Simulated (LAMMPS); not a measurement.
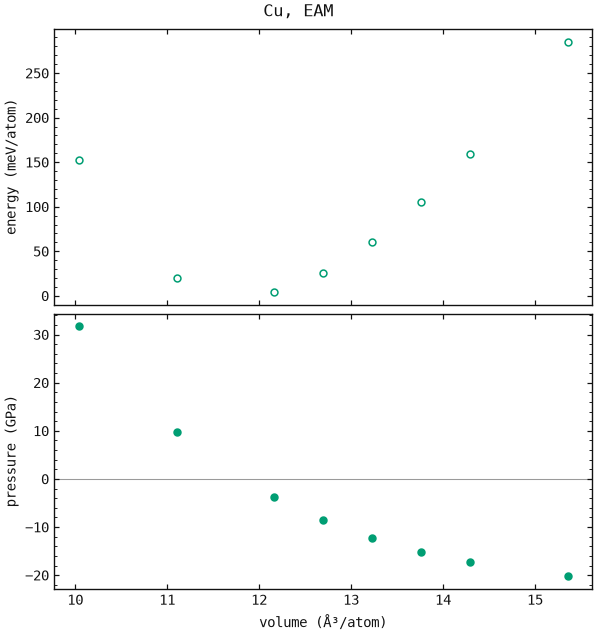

The plot gives the computed energy and pressure against volume for Cu, space group Fm-3m (No. 225).

Cell as given: a = 2.556 Å, b = 2.556 Å, c = 2.556 Å, α = 60.00°, β = 60.00°, γ = 60.00°; 1 atom.

Computed with LAMMPS 22 Jul 2025 update 4: interatomic potential or force field; energies at scaled volumes of the given cell, shape and fractions fixed unless a setting frees them, counted from the fit's minimum, third-order Birch-Murnaghan fit.

method EAM; potentials Cu_smf7.eam.

The points at volume 10.57 Å³/atom, 11.63 Å³/atom and 14.82 Å³/atom are left out of the plot. What values does the calculation give there?

| volume (Å³/atom) | energy (meV/atom) | pressure (GPa) |
| --- | --- | --- |
| 10.57 | 68 | 19.45 |
| 11.63 | 1 | 2.16 |
| 14.82 | 220 | −19.00 |

Timing: the LAMMPS run behind this needed 0.14 s on one thread of Intel Xeon 6975P-C (Granite Rapids). Command: `lmp -in in.lammps -log none -nocite`. The host was shared with other jobs.
